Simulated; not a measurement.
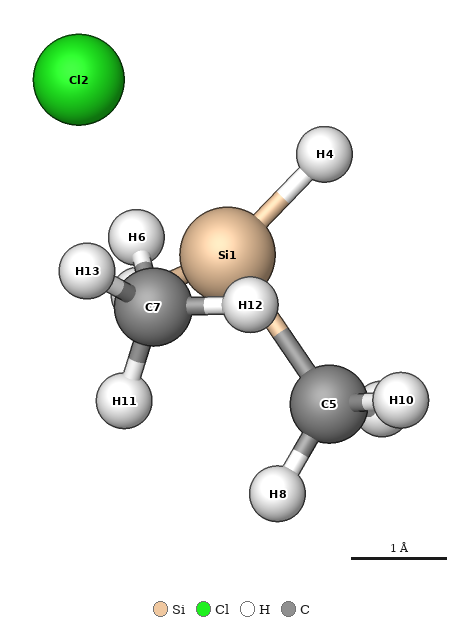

**Figure 1.** The starting structure (ball-and-stick view, seen at a tilt; atoms are numbered from 1 in the order of the input).

**C$_{2}$H$_{9}$ClSi: geometry relaxation (part 1 of 2)**

C$_{2}$H$_{9}$ClSi, computed with RKS PBE0-D4/def2-TZVP.

The geometry is a transition state displaced along its imaginary mode. The reaction was set up to form Si1–C7 and Cl2–H6 and to break Si1–Cl2 and H6–C7 (atoms counted from 1 in the order of the input); sticks are drawn by distance alone. Figures and captions count atoms from 1; the log counts them from 0 in places.

### Output
```
Functional definition: PBE0
  name "PBE0"
  cite "Adamo & Barone, J. Chem. Phys. 110, 6158 (1999) doi:10.1063/1.478522"
  cite "Perdew, Burke & Ernzerhof, Phys. Rev. Lett. 77, 3865 (1996) doi:10.1103/PhysRevLett.77.3865"
  parent pbe
  parameter a = 0.25
  parameter kappa = 0.804
  parameter beta = 0.06672455060314922
  exchange = (1 - a)*pbe_x(kappa = kappa, mu = beta*pi^2/3) + a*exact_x
  correlation = pbe_c(beta = beta)
1292 factors; their error is unknown
mean field evaluation 1: about -22602.3115 eV, gradient 6.4e1 eV
mean field evaluation 2: about -22600.2877 eV, gradient 6.5e1 eV
mean field evaluation 4: about -22611.1531 eV, gradient 2.6e0 eV
mean field evaluation 8: about -22611.1661 eV, gradient 1.4e-1 eV
mean field evaluation 16: about -22611.2255 eV, gradient 2.1e-4 eV
mean field -22611.22549824 eV, -830.9472106212 hartree, gradient 1.2e-5 eV, S^2 0.000000; 0 other end points of the search recorded, 0 dependent functions left out
the calculation of the forces begins
reference -22611.22553064 eV, -830.9472118121 hartree; 26, 26 occupied and 164, 164 virtual orbitals, 1292 factors
relax step   1: F+E_penalty+E_count = -22611.45243577 eV  Δ(F+E_penalty+E_count) = +0.000e0 eV  max|allowed force component| = 3.394e0 eV/Å  Δτ_max = 0.0000 Å  (29 SCF iters, accepted)
these checks for a lower state are left out or cut short: starts, cluster_reference, orbital_swaps, neighbouring_geometries, increment
1292 factors; their error is unknown
mean field -22611.80349589 eV, -830.9684516430 hartree, gradient 2.3e-5 eV, S^2 0.000000; 0 other end points of the search recorded, 0 dependent functions left out
[... from here on the field's lines of each further geometry are left out, up to the last ...]
relax step   2: F+E_penalty+E_count = -22612.02957445 eV  Δ(F+E_penalty+E_count) = -5.771e-1 eV  max|allowed force component| = 1.225e0 eV/Å  Δτ_max = 0.1939 Å  (30 SCF iters, accepted)
relax step   3: F+E_penalty+E_count = -22612.57825285 eV  Δ(F+E_penalty+E_count) = -5.487e-1 eV  max|allowed force component| = 1.039e0 eV/Å  Δτ_max = 0.1977 Å  (34 SCF iters, accepted)
relax step   4: F+E_penalty+E_count = -22613.13308337 eV  Δ(F+E_penalty+E_count) = -5.548e-1 eV  max|allowed force component| = 9.632e-1 eV/Å  Δτ_max = 0.1965 Å  (29 SCF iters, accepted)
relax step   5: F+E_penalty+E_count = -22613.53347054 eV  Δ(F+E_penalty+E_count) = -4.004e-1 eV  max|allowed force component| = 6.103e-1 eV/Å  Δτ_max = 0.1956 Å  (27 SCF iters, accepted)
relax step   6: F+E_penalty+E_count = -22613.80727717 eV  Δ(F+E_penalty+E_count) = -2.738e-1 eV  max|allowed force component| = 6.250e-1 eV/Å  Δτ_max = 0.2000 Å  (28 SCF iters, accepted)
relax step   7: F+E_penalty+E_count = -22614.01931657 eV  Δ(F+E_penalty+E_count) = -2.120e-1 eV  max|allowed force component| = 4.296e-1 eV/Å  Δτ_max = 0.1950 Å  (27 SCF iters, accepted)
relax step   8: F+E_penalty+E_count = -22614.12469084 eV  Δ(F+E_penalty+E_count) = -1.054e-1 eV  max|allowed force component| = 8.179e-1 eV/Å  Δτ_max = 0.1954 Å  (28 SCF iters, accepted)
relax step   9: F+E_penalty+E_count = -22614.21643264 eV  Δ(F+E_penalty+E_count) = -9.174e-2 eV  max|allowed force component| = 3.369e-1 eV/Å  Δτ_max = 0.1995 Å  (29 SCF iters, accepted)
relax step  10: F+E_penalty+E_count = -22614.19735255 eV  Δ(F+E_penalty+E_count) = +1.908e-2 eV  max|allowed force component| = 3.562e-1 eV/Å  Δτ_max = 0.1001 Å  (28 SCF iters, rejected (line search))
relax step  11: F+E_penalty+E_count = -22614.22651492 eV  Δ(F+E_penalty+E_count) = -1.008e-2 eV  max|allowed force component| = 5.679e-2 eV/Å  Δτ_max = 0.0487 Å  (30 SCF iters, accepted)
relax step  12: F+E_penalty+E_count = -22614.22899756 eV  Δ(F+E_penalty+E_count) = -2.483e-3 eV  max|allowed force component| = 1.759e-2 eV/Å  Δτ_max = 0.0458 Å  (29 SCF iters, accepted)
relax step  13: F+E_penalty+E_count = -22614.23064328 eV  Δ(F+E_penalty+E_count) = -1.646e-3 eV  max|allowed force component| = 2.090e-2 eV/Å  Δτ_max = 0.0691 Å  (28 SCF iters, accepted)
relax step  14: F+E_penalty+E_count = -22614.23084221 eV  Δ(F+E_penalty+E_count) = -1.989e-4 eV  max|allowed force component| = 1.142e-2 eV/Å  Δτ_max = 0.0219 Å  (30 SCF iters, accepted)
the calculation of the forces begins
reference -22614.04723073 eV, -831.0509073774 hartree; 26, 26 occupied and 164, 164 virtual orbitals, 1292 factors
relax step  15: F+E_penalty+E_count = -22614.23086943 eV  Δ(F+E_penalty+E_count) = -2.722e-5 eV  max|allowed force component| = 3.358e-3 eV/Å  Δτ_max = 0.0073 Å  (23 SCF iters, accepted)
1292 factors; their error is unknown
mean field evaluation 128: about -22614.0470 eV, gradient 3.4e-1 eV
```

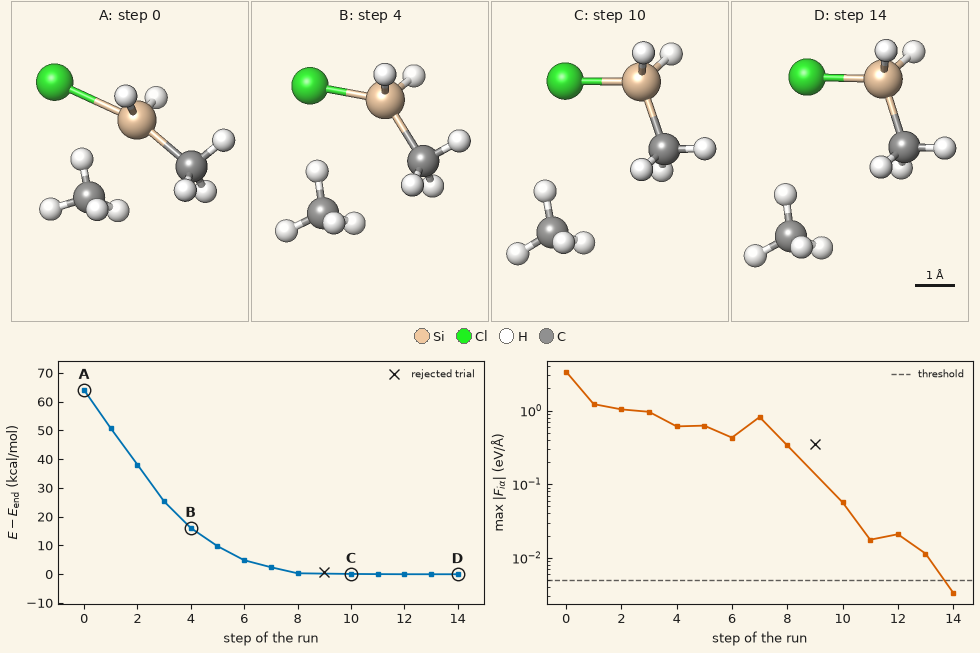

**Figure 2.** Frames of the relaxation (ball-and-stick view, seen at a tilt) above the curves, on which the letters mark them (the first geometry is step 0 here and step 1 in the log).

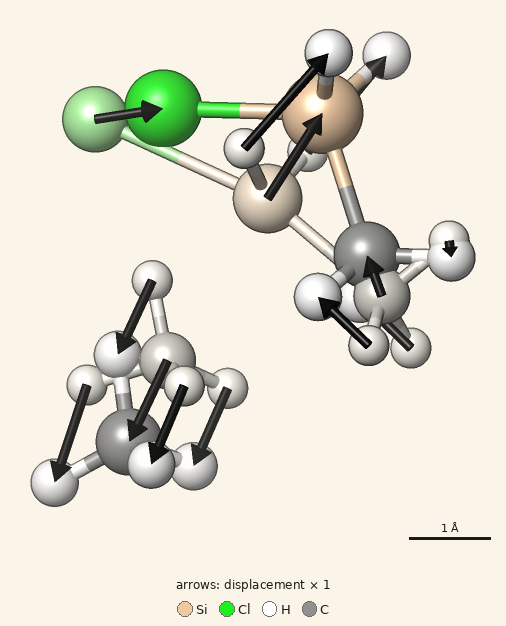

**Figure 3.** Start (faint) and end (solid) with the displacements as black arrows, at true length (ball-and-stick view, seen at a tilt). The two geometries are laid on each other by the best rigid fit. After 14 geometry steps the energy has fallen by 64.1 kcal/mol. The largest force component goes from 3.4 to 0.0034 eV/Å. The line search rejected the trial step at point 9 (counted from 0) and went back. H3 moves most after the best rigid fit: 1.59 Å. Largest moves by element: H 1.59 Å, Si 1.27 Å, C 1.12 Å, Cl 0.89 Å. Among the contacts that change: Si1–Cl2 2.439 → 2.064 Å, H6–C7 1.011 → 1.089 Å, Si1–C5 1.914 → 1.856 Å, Si1–H3 1.469 → 1.483 Å. Among the angles that change: Cl2–Si1–C5 164.6° → 109.9°, Cl2–Si1–H4 84.3° → 107.1°, Cl2–Si1–H3 84.5° → 107.1°. (Atoms are counted from 1 in the order of the input.)

```
mean field -22614.04719356 eV, -831.0509060115 hartree, gradient 1.4e-5 eV, S^2 0.000000; 1 other end points of the search recorded, 0 dependent functions left out
the calculation of the forces begins
reference -22614.04723073 eV, -831.0509073774 hartree; 26, 26 occupied and 164, 164 virtual orbitals, 1292 factors
Total energy: -22614.23090659 eV, -831.0576573411 hartree
Atom 0 at    -1.267280    -0.158920     1.838338 Å, force     0.000653    -0.003309     0.001586 eV/Å
Atom 1 at    -0.183391    -1.892923     1.560118 Å, force    -0.000912     0.002000    -0.000229 eV/Å
Atom 2 at    -2.700939    -0.538884     1.847481 Å, force    -0.000983     0.000540    -0.000372 eV/Å
Atom 3 at    -0.889933     0.381349     3.167072 Å, force     0.000068     0.001263     0.000466 eV/Å
Atom 4 at    -0.889045     1.046537     0.478476 Å, force     0.000691     0.001442    -0.002082 eV/Å
Atom 5 at     1.332935    -1.113414    -1.031590 Å, force    -0.000890    -0.002199     0.002768 eV/Å
Atom 6 at     1.674095    -0.546865    -1.897251 Å, force    -0.001065     0.003358    -0.000546 eV/Å
Atom 7 at    -1.150873     0.628170    -0.495257 Å, force     0.002111     0.000035    -0.000001 eV/Å
Atom 8 at    -1.463753     1.965261     0.626010 Å, force    -0.001278    -0.000804     0.002277 eV/Å
Atom 9 at     0.172480     1.301102     0.469153 Å, force    -0.000246    -0.001307    -0.001635 eV/Å
Atom 10 at     0.822992    -0.304396    -2.533589 Å, force     0.000081    -0.000108    -0.000534 eV/Å
Atom 11 at     2.152485     0.374633    -1.565429 Å, force     0.000261    -0.000101    -0.000087 eV/Å
Atom 12 at     2.390225    -1.141650    -2.463435 Å, force     0.001508    -0.000810    -0.001611 eV/Å
Dipole moment:    -0.116730     0.352650    -0.085901 e Å
```

### Trajectory as extended XYZ (Å, eV, eV/Å), 15 frames, from step=1 to step=15
```
13
Properties=species:S:1:pos:R:3:forces:R:3 step=1 energy=-22611.45244
Si   -0.4760   -0.2996    0.8579   -0.3088  -0.2962   0.6349
Cl    0.3250   -2.5522    1.3431   -0.2918   0.7309  -0.1258
H    -1.7703   -0.9591    0.6386   -0.2400   0.0640   0.1749
H     0.2255    0.0579    2.0984   -0.1590   0.1201   0.2360
C    -0.7854    1.4217    0.0796    0.0958  -0.2357   0.0434
H     0.7276   -1.1302   -0.1942   -0.9280  -2.3719   2.9136
C     1.0131   -0.5700   -0.9858    1.1269   2.4151  -3.3937
H    -1.2497    1.4239   -0.9103    0.0447  -0.1112   0.0300
H    -1.5216    1.8708    0.7662    0.0663  -0.1474   0.0145
H     0.0717    2.1006    0.0638    0.0309  -0.1180   0.0199
H     0.1979   -0.3672   -1.6818    0.2686   0.0435  -0.0022
H     1.5571    0.3227   -0.6856    0.0252  -0.0232  -0.2496
H     1.6851   -1.3194   -1.3898    0.2692  -0.0699  -0.2960
13
Properties=species:S:1:pos:R:3:forces:R:3 step=2 energy=-22612.02957
Si   -0.5225   -0.3404    0.9505   -0.4986  -0.4793   1.0122
Cl    0.2465   -2.4974    1.4018   -0.1929   0.9245  -0.3702
H    -1.8756   -0.9170    0.7914   -0.1155   0.1196   0.1837
H     0.0859    0.0899    2.2291   -0.2030   0.0580   0.1133
C    -0.7471    1.3366    0.0866    0.1255  -0.1225  -0.0844
H     0.7434   -1.1134   -0.2228   -0.1100  -0.3442   0.3877
C     1.0423   -0.5071   -1.0681    0.8543   0.0438  -1.2250
H    -1.1864    1.2956   -0.9142    0.0352  -0.0331   0.0957
H    -1.4817    1.8281    0.7443    0.0612  -0.1180  -0.0001
H     0.1408    1.9750    0.0608   -0.0638  -0.0862   0.0224
H     0.2379   -0.2987   -1.7682    0.0267  -0.0102   0.0932
H     1.5902    0.3881   -0.7889   -0.0564  -0.0382   0.0112
H     1.7265   -1.2392   -1.5023    0.1374   0.0858  -0.2397
13
Properties=species:S:1:pos:R:3:forces:R:3 step=3 energy=-22612.57825
Si   -0.5993   -0.3764    1.0790   -0.8357   0.8668   0.5402
Cl    0.1812   -2.3147    1.3639    0.2718  -0.4410  -0.0670
H    -1.9791   -0.8836    0.9277   -0.2777   0.2393   0.2893
H    -0.0321    0.1116    2.3537   -0.3409   0.2026   0.2392
C    -0.7406    1.2879    0.1115    0.2296  -0.5150   0.0489
H     0.7957   -1.1266   -0.2831    0.3598   0.7776  -1.0392
C     1.1154   -0.5131   -1.1631    0.5015  -1.0201   0.0876
H    -1.1675    1.2281   -0.8934    0.0494  -0.0980   0.1223
H    -1.4732    1.8052    0.7498    0.0417  -0.1097   0.0192
H     0.1603    1.9069    0.0807   -0.0503  -0.1519   0.0487
H     0.2927   -0.2944   -1.8343   -0.0407  -0.0233  -0.0366
H     1.6367    0.3908   -0.8663    0.0336   0.0034   0.0174
H     1.8098   -1.2217   -1.6261    0.0578   0.2692  -0.2700
13
Properties=species:S:1:pos:R:3:forces:R:3 step=4 energy=-22613.13308
Si   -0.7045   -0.3450    1.2001   -0.3892   0.1921   0.3857
Cl    0.1728   -2.2579    1.3356   -0.0304   0.1320  -0.0580
H    -2.1025   -0.7930    1.0508   -0.2269   0.0647   0.3902
H    -0.1696    0.1928    2.4653   -0.3272   0.0170   0.3220
C    -0.7391    1.2250    0.1532    0.2273  -0.1411  -0.2093
H     0.8697   -1.1269   -0.3823    0.3466   0.6931  -0.9632
C     1.1960   -0.5283   -1.2621    0.1882  -0.9235   0.4486
H    -1.1532    1.1503   -0.8553    0.0439  -0.1387   0.1275
H    -1.4693    1.7792    0.7629    0.0099  -0.0207   0.0010
H     0.1721    1.8272    0.1166   -0.0307  -0.1789   0.0723
H     0.3443   -0.3023   -1.8957    0.0411  -0.0179  -0.1522
H     1.6854    0.3831   -0.9314    0.1154   0.0094  -0.0975
H     1.8977   -1.2042   -1.7575    0.0320   0.3125  -0.2672
```

The PBE0-D4/def2-TZVP run behind this (13 atoms in its input) took 16 s on 8 threads of Intel Xeon 6975P-C. The command was `dft run in.yaml --threads 8 --pin off --events-out ev --progress --plain --max-ram 19148MiB`. The host was shared, so the time is rough. The program was a development build.
